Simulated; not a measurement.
# Relaxation around an F interstitial in Rb₂PtF₆

An F interstitial in Rb₂PtF₆, a crystal with space group P3̄m1: charge state +1, in a supercell of 55 atoms whose total spin moment was set to 2 μB. The atoms were relaxed with PBEsol.

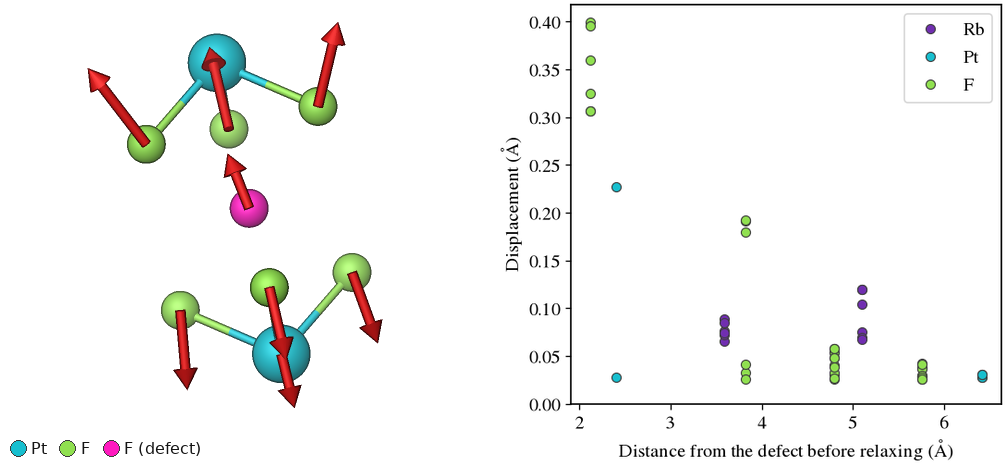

Left: the surroundings of the defect before relaxing, with arrows 4 times as long as the displacements. Right: how far each other atom moves.

The nearest neighbours of the F atom are six F. Their distance from it grows from 2.12 to 2.43 Å on average. They don't all do so alike: afterwards they lie between 2.33 and 2.55 Å away. One Pt from farther out comes as near as that, 2.20 Å away. F itself leaves the site's centre by 0.24 Å. The largest displacement of another atom is 0.40 Å; beyond 4.8 Å, half the shortest distance between a defect and its periodic image, no atom moves by more than 0.13 Å.

Measured cost: 4.5 min on 4 threads of Intel Xeon 6975P-C (Granite Rapids), shared host (relaxation of atoms, PBEsol, spin-polarised, Rb12Pt6F37, 55 atoms, charge +1, k-mesh 1×1×1, cutoff 420 eV).
